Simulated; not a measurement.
# Where B_Al puts its levels in the gap of Al2O3 (R-3c)

Aim: at which Fermi levels does B_Al in Al2O3 (R-3c) change its charge? The model is a cell of 80 host atoms with 1 Al taken out and 1 B put in.

Calculated with an electronic-structure code; place-levels on PBEsol runs: charge-transition levels and formation energies with image-charge correction and potential alignment at the atomic sites; PAW set soft_1.

Experimental background.

For Al2O3, alpha (corundum) (high-purity reference sample), “Multi-petahertz electron interference in Cr:Al2O3 solid-state material” (2018, pmc:5906618) quotes earlier work: band gap (optical band gap of host from absorption) 8.7 eV [literature value quoted for a high-purity sample; optical absorption edge, temperature …].

Report form: the programs' logs are mostly left out.

## Step 1: The starting structure

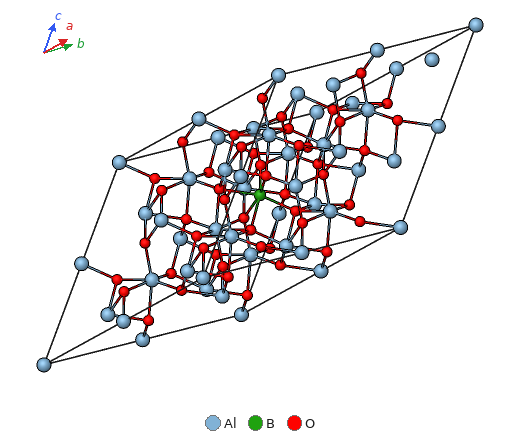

The starting structure, seen from a free direction (aluminium light blue, boron green, oxygen red). Bonds to atoms that aren't drawn are left out. Some periodic images of atoms are drawn too.

The cell holds 80 atoms: 31 Al, 1 B and 48 O. Cell: a = 10.278 Å, b = 10.278 Å, c = 10.278 Å, α = 55.3°, β = 55.3°, γ = 55.3°. It derives from Al2O3 (space group R-3c). Nearest the centre at fractional (0.426, 0.426, 0.426): B2 at 0.00 Å, O49 at 1.86 Å, O20 at 1.86 Å, O26 at 1.86 Å, O47 at 1.97 Å, O25 at 1.97 Å, O18 at 1.97 Å, Al1 at 2.66 Å.

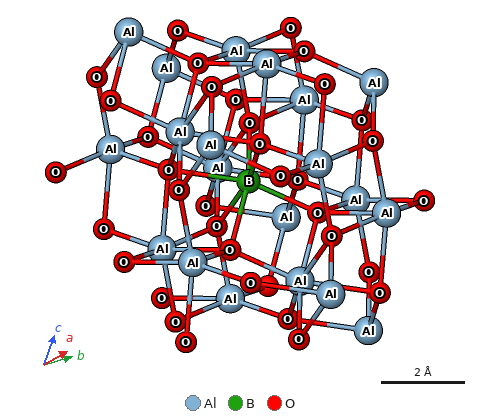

The atoms within 5 Å of the centre.

As a file:

The host's dielectric constants go in as inputs: (3.29, 3.29, 3.26) for the electrons alone, (9.66, 9.66, 11.75) with the ions, from a response run on this crystal (DFPT, PBEsol) at that run's own cell.

The cell's shortest repeat is 9.5 Å.

## Step 2: What was run first

A transition level is the Fermi level at which two charge states cost the same, so each charge needs its own total energy, at its own relaxed structure.

Each atom starts 0.05 Å or so off its site in a random direction: a symmetric start keeps its symmetry, and would miss off-centre moves and Jahn–Teller distortions. Forces are taken at one point at (¼, ¼, ¼). The cell holds 1 electron more than the neutral one, with a uniform background that keeps it neutral on the whole. The electron count is odd, so at least one spin is unpaired; this run locks the moment at 1 μB.

The sampling was tested on the host first: at the k-points planned (1x1x1 shifted 0.25 0.25 0.25) its energy lies 0.004 eV an atom from the dense-mesh value, under the bound of 0.02 eV set for this test; that bounds the host's error, not the defect's.

One of the inputs; charge, spin and start change from state to state.

File qm1_M1.relax/input.yaml:

```yaml
crystal:
  lattice:
    - [2.38665266, 1.37793456, 4.33762254]
    - [-2.38665266, 1.37793456, 4.33762254]
    - [0.0, -2.75586912, 4.33762254]
  atoms:
    - { symbol: Al, position: [0.6479532, 0.6479532, 0.6479532] }
    - { symbol: Al, position: [0.8520468, 0.8520468, 0.8520468] }
    - { symbol: Al, position: [0.1479532, 0.1479532, 0.1479532] }
    - { symbol: Al, position: [0.3520468, 0.3520468, 0.3520468] }
    - { symbol: O, position: [0.44416831, 0.05583169, 0.75] }
    - { symbol: O, position: [0.94416831, 0.25, 0.55583169] }
    - { symbol: O, position: [0.05583169, 0.75, 0.44416831] }
    - { symbol: O, position: [0.75, 0.44416831, 0.05583169] }
    - { symbol: O, position: [0.25, 0.55583169, 0.94416831] }
    - { symbol: O, position: [0.55583169, 0.94416831, 0.25] }
  supercell: [2, 2, 2]
  defects: [{ substitution: { at: 1, symbol: B } }]
total_charge: -1
basis:
  ecutwfc: 420
  xc_grid: 2
hamiltonian:
  xc: pbesol
  pseudopotentials: { kind: paw, paw: { folder: soft_1 }, xc_functional: pbe }
kpoints:
  mp_grid: { grid: [1, 1, 1], shift: [0.25, 0.25, 0.25] }
magnetization:
  spin_polarized: true
  initial_magnetization: 1
  spin_locking: { lock_magnetization: hard }
scf:
  occupations: { method: fixed }
  max_iter: 60
output:
  forces: true
  charged_corrections: { epsilon: [3.29, 3.29, 3.26], static_epsilon: [9.66, 9.66, 11.75] }
relax:
  f_tol: 0.02
  max_steps: 80
  random_displacement: { amplitude: 0.05, seed: 3156 }
checkpoint:
  write: "../qm1_M1.relax.run"
  compress: false
  write_wavefunctions: true
  write_every: 100000
```

The run is started by

```console
$ dft run input.yaml --threads 4 --pin off --max-ram 7536MiB --backend cpu --events-out ev --progress --plain --runs-dir out
```

Defect states can disperse in a cell of this size, so the energy is taken again at a 2×2×2 shifted mesh, on the relaxed structure.

The run of this state that the levels use, under PBEsol:

File qm1_M1.point/input.yaml:

```yaml
crystal:
  checkpoint: "../qm1_M1.relax.run"
  host: checkpoint
total_charge: -1
basis:
  ecutwfc: 420
  xc_grid: 2
hamiltonian:
  xc: pbesol
  pseudopotentials: { kind: paw, paw: { folder: soft_1 }, xc_functional: pbe }
kpoints:
  mp_grid: { grid: [2, 2, 2], shift: [0.5, 0.5, 0.5] }
magnetization:
  spin_polarized: true
  initial_magnetization: 1
  spin_locking: { lock_magnetization: hard }
scf:
  occupations: { method: fermi_dirac, width: 0.01 }
  max_iter: 60
output:
  forces: true
  eigenvalues: true
  charged_corrections:
    epsilon: [3.29, 3.29, 3.26]
    static_epsilon: [9.66, 9.66, 11.75]
    defect_position: [0.426023, 0.426023, 0.426023]
  eigenstates: { localisation: true }
  populations: true
  efg: {}
  band_densities: [{ bands: [v1, v1] }, { bands: [c1, c1] }]
  write_density: true
  write_potential: true
  volumetric_format: npy
  elf: true
checkpoint:
  read: "../qm1_M1.relax.run"
  write: "../qm1_M1.point.run"
  compress: false
  write_wavefunctions: false
  write_every: 100000
```

Relaxations under PBEsol at one point at (¼, ¼, ¼); times on 4 threads of Arm Neoverse V1, shared host:

```
charge  moment (μB)  occupations    outcome  steps  largest displacement against the far atoms (Å)     time
    −1            1        fixed  converged     10                                            0.58  2.8 min
     0            0        fixed  converged      9                                            0.81     69 s
    +1            1        fixed  converged     10                                            0.82  4.3 min
```

Single points under PBEsol at a 2×2×2 shifted mesh; times on 4 threads of Arm Neoverse V1, shared host:

| charge | moment (μB) | occupations | outcome | time |
| --- | --- | --- | --- | --- |
| −1 | 1 | fermi-dirac | converged | 2.8 min |
| 0 | 0 | fermi-dirac | converged | 68 s |
| +1 | 1 | fermi-dirac | converged | 2.7 min |

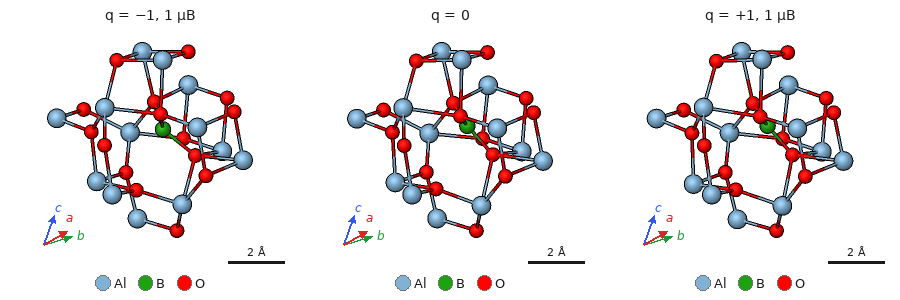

The structures near the centre after relaxation with PBEsol, by charge.

Distances (Å) from B2 to the nearest atoms after relaxation with PBEsol:

| charge | moment (μB) | 1. | 2. | 3. | 4. | 5. | 6. |
| --- | --- | --- | --- | --- | --- | --- | --- |
| −1 | 1 | O 1.52 | O 1.52 | O 1.52 | O 2.60 | O 2.60 | O 2.60 |
| 0 | 0 | O 1.42 | O 1.42 | O 1.42 | O 2.73 | O 2.73 | O 2.73 |
| +1 | 1 | O 1.41 | O 1.41 | O 1.41 | O 2.76 | O 2.76 | O 2.76 |

## Step 3: Levels against the band edges, PBEsol

A charged cell interacts with its images and the background, and its potential has another zero than the host's. place-levels removes the first by a point-charge model, screened by the static dielectric constant since the ions have relaxed around the charge, and the second by comparing potentials at atoms far from the defect.

The host is a run of the defect-free crystal in the same cutoffs, grids and k-points, so that basis and sampling errors cancel in part in the differences. The host is run in a cell of 10 atoms on a matching mesh. Its band edges are searched through the zone by a band path, so the gap is smaller than, or equal to, that on the mesh. Chemical potentials are energies per atom of Al (fcc) and B (alpha-rhombohedral (B12)), run with the same functional and cutoff.

File levels.point.yaml:

```yaml
host:
  run: host.point.run
states: [qm1_M1.point.run, q0.point.run, qp1_M1.point.run]
geometry_from:
  qm1_M1.point.run: qm1_M1.relax.run
  q0.point.run: q0.relax.run
  qp1_M1.point.run: qp1_M1.relax.run
  host.point.run: host.relax.run
chemical_potentials:
  Al:
    energy: -524.554572
    dataset: <sha256 of the dataset>
  B:
    energy: -152.669504
    dataset: <sha256 of the dataset>
epsilon: [3.29, 3.29, 3.26]
static_epsilon: [9.66, 9.66, 11.75]
vertical:
  - { from: qm1_M1.point.run, to: qm1_M1.point_neutral.run }
  - { from: qp1_M1.point.run, to: qp1_M1.point_neutral.run }
```

The run is started by

```console
$ dft place-levels levels.point.yaml -- --threads 4 --pin off --max-ram 7536MiB
```

Wall time 0.37 s (4 threads of Arm Neoverse V1, shared host).

Levels between the charges placed, in eV above the valence top:

|  | gap (eV) | (+1/0) | (0/−1) |
| --- | --- | --- | --- |
| PBEsol | 6.04 | 0.25 | 6.21 |

Corrections by state:

```
charge  moment (μB)  image terms and alignment (eV)  band filling (eV)                                ε used  over the lowest of its charge, as the program ranks them, band filling apart (eV)
    +1          1.0                           0.064                  -  principal values (9.66, 9.66, 11.75)                                                                              0.000
     0          0.0                           0.000                  -                                     -                                                                              0.000
    −1          1.0                           0.364             -0.003  principal values (9.66, 9.66, 11.75)                                                                              0.000
```

The charged structures listed were also run neutral, and place-levels reads from each pair, by the potential or the spins, how wide the charge is by which they differ; that can be the carrier of either run.

```csv
charge,rms radius (Å),spread where it is widest against the cell (Å),wide from (Å),reading
+1,2.8,1.61,1.36,wide
−1,1.5,0.84,1.36,narrow
```

The neutral runs of these pairs need not share the spin of the lowest neutral state, and very wide values only mean spread over the cell.

From the program's caveats on the states, each cut to its opening words:

- charge +1 (1 μB): it parts from the run at its places by a charge that spreads by about 1.6 Å along one vector (1.4 Å or more is wide), by its potential at epsilon [3.29, 3.29, [...]
- charge +1 (1 μB): the far atoms show a dipole or second moment of the defect's charge, for which the correction takes or leaves out 0.168 eV: further moments aren't read, and [...]
- charge +1 (1 μB), −1 (1 μB): its displacements don't fall off away from the defect: farther atoms stand 0.02 Å off the host's places
- charge 0: the far atoms show a dipole or second moment of the defect's charge, for which the correction takes or leaves out 0.224 eV: further moments aren't read, and [...]
- charge 0: its displacements don't fall off away from the defect: farther atoms stand 0.019 Å off the host's places
- charge −1 (1 μB): a band-filling correction moves a carrier to the host's band edge, which changes its energy by -0.003 eV
- charge −1 (1 μB): the far atoms show a dipole or second moment of the defect's charge, for which the correction takes or leaves out 0.085 eV: further moments aren't read, and [...]

The host's formation energy from the elements is -3.093 eV per atom; it sets how far the chemical potentials can move.

Limit set by the element alone; other compounds of these elements are not counted. Chemical potentials from the elements' reference states: Al 0.00 eV, O -5.15 eV, B 0.00 eV. Formation energies (Al-rich), with the Fermi level at the valence top and at the conduction bottom (gap 6.04 eV):

| charge | at valence top (eV) | at conduction bottom (eV) | correction included (eV) |
| --- | --- | --- | --- |
| +1 | 3.10 | 9.14 | 0.06 |
| 0 | 3.35 | 3.35 | 0.00 |
| −1 | 9.56 | 3.52 | 0.36 |

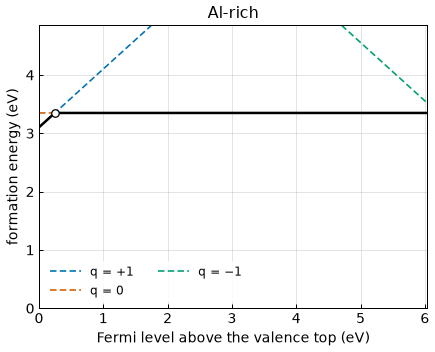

Formation energy against Fermi level; the thick line follows the lowest charge state and circles mark the transition levels.

Limit set by the element alone; other compounds of these elements are not counted. Chemical potentials from the elements' reference states: O 0.00 eV, Al -7.73 eV, B 0.00 eV. Formation energies (O-rich), with the Fermi level at the valence top and at the conduction bottom (gap 6.04 eV):

| charge | at valence top (eV) | at conduction bottom (eV) | correction included (eV) |
| --- | --- | --- | --- |
| +1 | -4.63 | 1.41 | 0.06 |
| 0 | -4.38 | -4.38 | 0.00 |
| −1 | 1.82 | -4.21 | 0.36 |

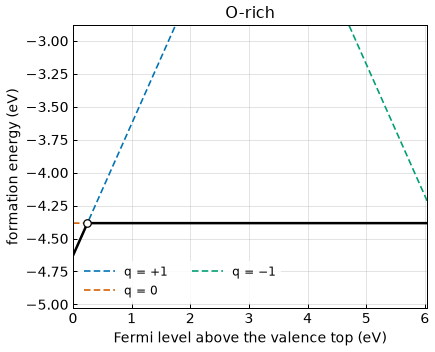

Formation energy against Fermi level; the thick line follows the lowest charge state and circles mark the transition levels.

## Step 4: The same at the relaxations' own k-points

The relaxations' own energies give the levels at their sampling, for comparison.

File levels.relax_mesh.yaml:

```yaml
host:
  run: host.relax.run
states: [qm1_M1.relax.run, q0.relax.run, qp1_M1.relax.run]
chemical_potentials:
  Al:
    energy: -524.554572
    dataset: <sha256 of the dataset>
  B:
    energy: -152.669504
    dataset: <sha256 of the dataset>
```

The run is started by

```console
$ dft place-levels levels.relax_mesh.yaml -- --threads 4 --pin off --max-ram 7536MiB
```

Wall time 0.12 s (4 threads).

Levels between neighbouring charges, in eV above the valence top:

```
                        gap (eV)  (+1/0)  (0/−1)
one point at (¼, ¼, ¼)      6.04    0.26    6.15
  a 2×2×2 shifted mesh      6.04    0.25    6.21
```

Going from one point at (¼, ¼, ¼) to a 2×2×2 shifted mesh moves the levels that carry no band-filling term by up to 0.01 eV and formation energies against the elements by up to 0.07 eV; band-filling terms, which differ between samplings, are in these energies.

## Step 5: Results

| Quantity | Value |
| --- | --- |
| gap of the host | 6.04 eV (PBEsol) |
| level (plus 1/0) | 0.25 eV above the valence top |
| level (0/minus 1) | 6.21 eV above the valence top, past the conduction bottom (6.21 eV above the valence top without the band-filling term) |
| lowest of the charges placed, just above the valence top (0.02 eV) | +1 |
| lowest of the charges placed, just below the conduction bottom (0.02 eV) | 0 |
| lowest formation energy at mid-gap of the charges run, Al-rich | 3.35 eV |
| lowest formation energy at mid-gap of the charges run, O-rich | -4.38 eV |

**Reading.** Of the charges placed (−1, 0 and +1), the lowest changes at 0.25 eV (+1/0) above the valence top, in a gap of 6.04 eV. Charges above +1 were not placed, so these runs say nothing of levels that involve them. States placed: +1 at 1 μB; 0 at 0 μB; −1 at 1 μB. Other spin states or structures, where not listed, weren't placed. At charge 0 and +1 the atom put in ends up to 0.8 Å from its starting place, so the name tells the start alone and the levels can join different sites. B is taken at its element; compounds, which aren't counted here, bound the chemical potentials and would shift these formation energies. The lowest formation energy (O-rich) is negative across the gap, so the defect would form by itself: these chemical potentials lie beyond what competing compounds allow, or the host is unstable against it. Going from one point at (¼, ¼, ¼) to a 2×2×2 shifted mesh moves the levels that carry no band-filling term by up to 0.01 eV and formation energies against the elements by up to 0.07 eV; band-filling terms, which differ between samplings, are in these energies. Keep in mind: PBEsol makes the gap too small and tends to spread out bound carriers; where a gas molecule sets a chemical potential or the host's formation energy, its binding is uncorrected; force components of up to 0.15 eV/Å remain in a run at the final settings.

Comparison with the measured values:

| quantity | measured | PBEsol |
| --- | --- | --- |
| band gap (least gap of the host; the measured gap is an optical one, which needn't be the least gap) (eV) | 8.7 | 6.04 (-2.66 eV) |

Measured values from pmc:5906618 (2018).

Verdict: The band gap is off by -2.66 eV: a clear miss. Local and semilocal functionals usually give gaps below the measured ones. An optical gap can lie under the band gap by the exciton's binding. Zero-point and thermal motion shift the measured gap.

[Logs are printed without paths, hosts, clocks, repeated set-up lines and the standing remarks that a program may print on its own settings, such as how far it seeks lower states.]

[Hosts, paths, dates, database ids (printed as entryN), source tags and the programs' standing remarks are cut or masked in the printed files.]

[Where a table of states has a column of steps, it counts the stored structures, which are thinned; the runs took as many ionic steps or more.]

[A defect's name tells the site on which it was built; relaxed atoms can leave that site.]

[For some hosts the program warned that the k-mesh of the response run may be too coarse for force constants and the static dielectric constant; such warnings are not shown here.]
